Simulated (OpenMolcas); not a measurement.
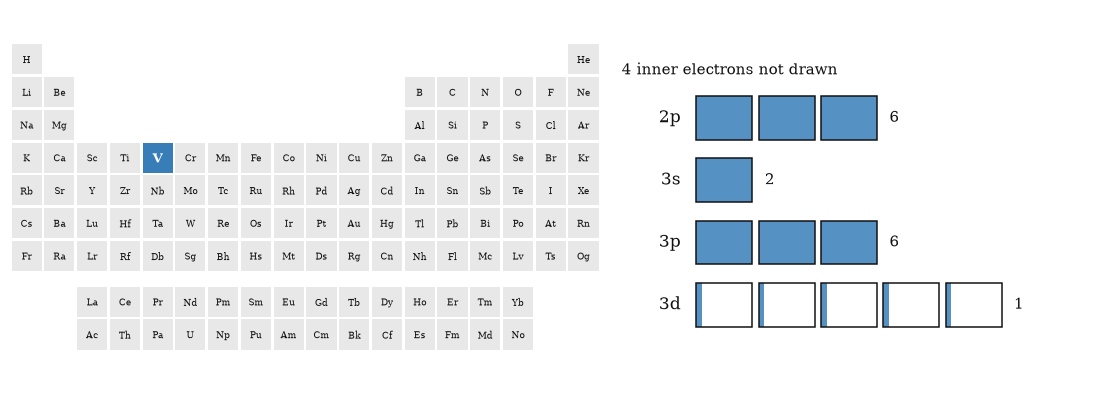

Left, the place of vanadium in the periodic table; right, the outer shells of the leading configuration of the lowest level: a box for each of the 2l + 1 orbitals, shaded by the share of the shell that is filled, with the electron count at the right.

**Run report: V⁴⁺, multiconfigurational calculation**

System: V⁴⁺, among 6 point charges of −2 e at 1.92 Å, tetragonal octahedron (D4h), axial distortion 0.94, whose field is part of the energies.
Method: state-averaged SS-CASPT2, IPEA shift 0.25, imaginary shift 0.1 hartree, closed shells 3s 3p correlated, active space 1 electron in the shell 3d, basis ANO-RCC-VDZP, DKH2 scalar Hamiltonian, spin-orbit coupling by RASSI with atomic mean-field integrals (OpenMolcas).

Output (extracts):
```
--- CASPT2 ---
Orbital specifications:
      -----------------------

      Symmetry species                           1   2
                                                ag  au
      Frozen orbitals                            2   3
      Inactive orbitals                          1   3
      Active orbitals                            5   0
      Secondary orbitals                         7  13
      Deleted orbitals                           0   0
      Number of basis functions                 15  19
Type of calculation                        SS-CASPT2
      Fock operator                              state-specific
      IPEA shift                                 0.25
      Real shift                                 0.00
      Imaginary shift                            0.10
      The input orbitals will be transformed to quasi-canonical
Reference energy:        -958.2147399322
      E2 (Non-variational):      -0.1941751060
      Shift correction:          -0.0000673404
      E2 (Variational):          -0.1942424464
      Total energy:            -958.4089823786
      Residual norm:              0.0000002830
      Reference weight:           0.96604
      Contributions to the CASPT2 correlation energy
      Active & Virtual Only:          0.0000000000
      One Inactive Excited:          -0.0367741724
      Two Inactive Excited:          -0.1574009336
Reference energy:        -958.2073413636
      E2 (Non-variational):      -0.1941614897
      Shift correction:          -0.0000673551
      E2 (Variational):          -0.1942288448
      Total energy:            -958.4015702085
      Residual norm:              0.0000002927
      Reference weight:           0.96604
      Contributions to the CASPT2 correlation energy
      Active & Virtual Only:          0.0000000000
      One Inactive Excited:          -0.0367385826
      Two Inactive Excited:          -0.1574229071
::    CASPT2 Root  1     Total energy:   -958.40898238
::    CASPT2 Root  2     Total energy:   -958.40157021
::    CASPT2 Root  3     Total energy:   -958.40157021
::    CASPT2 Root  4     Total energy:   -958.38636217
::    CASPT2 Root  5     Total energy:   -958.37241624
```

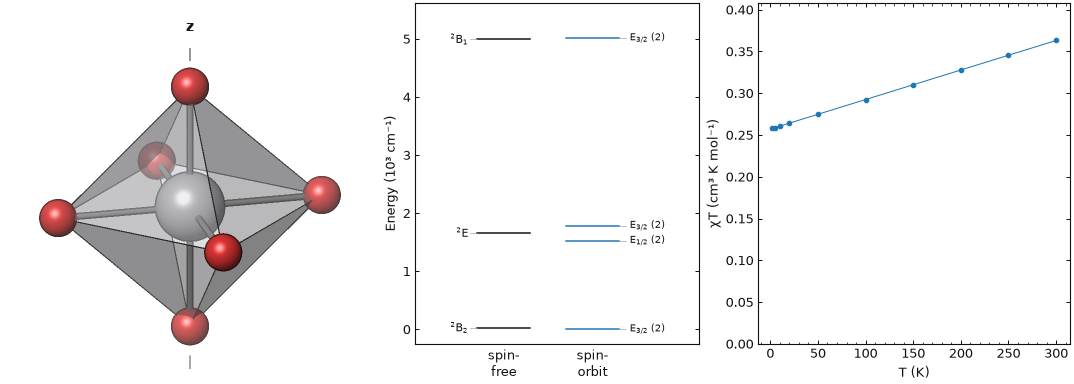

V⁴⁺ (3d) among 6 point charges of −2 e at 1.92 Å, arranged as: tetragonal octahedron (D4h), axial distortion 0.94, with its levels and susceptibility. Labels give the representation in O, Td, D4 or D3 as the site allows (double group for half-integer spin) where it could be assigned and, in brackets, the degeneracy; spin-free states, where drawn, share the zero of the spin-orbit levels. Powder susceptibility by Van Vleck's formula. The ground level is E₃/₂, a Kramers doublet, 100 % from states of spin multiplicity 2. Its principal g values are 1.54, 1.71 and 1.71. The next level lies at 1,520 cm⁻¹ (E₁/₂). The lowest spin-free state is ²B₂, from the free-ion D term; of the same spin there follow at 1,630 cm⁻¹ (²E) and 4,960 cm⁻¹ (²B₁) above it. χT is 0.258 cm³ K mol⁻¹ at 2 K and 0.363 at 300 K, an effective moment of 1.70 μB.

Input:
```
&GATEWAY
Coord
1

V 0.0 0.0 0.0
Basis=ANO-RCC-VDZP
Group=XYZ
NoMove
AngMom=0.0 0.0 0.0
AMFI
XField
3 Angstrom 0
1.920000 0.000000 0.000000 -2.000000
0.000000 1.920000 0.000000 -2.000000
0.000000 0.000000 1.804800 -2.000000
&SEWARD
&RASSCF
FileOrb=start.orb
Symmetry=1
Spin=2
nActEl=1 0 0
Inactive=3 6
Ras2=5 0
CIRoot=5 5 1
SDav=5
CIMx=300
Iter=120 100
PrWF=0.3
OrbListing=Nothing
MaxOrb=0
>>> COPY $Project.JobIph JOB001
&RASSI
NrOfJobIphs=1 5
1 2 3 4 5
IphNames
JOB001
EJob
SpinOrbit
DIPRint=1.0
SOCoupling=1000.0
Subsets=2
Property=9
'ANGMOM' 1 'ANGMOM' 2 'ANGMOM' 3 'MLTPL  1' 1 'MLTPL  1' 2 'MLTPL  1' 3
'AMFI' 1 'AMFI' 2 'AMFI' 3
SOProperty=3
'ANGMOM' 1 'ANGMOM' 2 'ANGMOM' 3
>>> COPY JOB001 $Project.JobIph
&CASPT2
Multistate=5 1 2 3 4 5
NoMult
Frozen=2 3
IPEA=0.25
Imaginary=0.1
MaxIter=60
WThr=0.0 0.3 0.05
PrWF=0.5
NoMix
```

The file start.orb holds starting orbitals from an earlier step. A driver script formed the levels outside the program, from RASSI's spin-orbit matrix and the CASPT2 energies (for multi-state variants, the effective Hamiltonian), averaged over the components of each term or state. The log and the time are those of the CASPT2 step.

Launched with:
```bash
OMP_NUM_THREADS=1 MOLCAS_MEM=1689 MOLCAS_PROJECT=a pymolcas a.inp > a.log  # once for each step of the input, in one work folder
```

Summary:

- outcome: converged
- energy of the lowest spin-free term: −958.40898 hartree
- energy of the lowest spin-orbit level: −958.40911 hartree
- CASPT2 correlation energy: −0.1942 hartree
- largest spread among components of a term: 0.0 cm⁻¹
- lowest reference weight: 0.966
- hardware: 1 thread of Intel Xeon (Granite Rapids), 144 GiB of memory available, shared host

Notes:

Caveats: point charges lack covalency, field too small at true ligand charges.

Cost: the OpenMolcas run behind this needed 0.42 s of wall time on one thread of Intel Xeon 6975P-C (Granite Rapids). The machine was shared, so the time is rough.
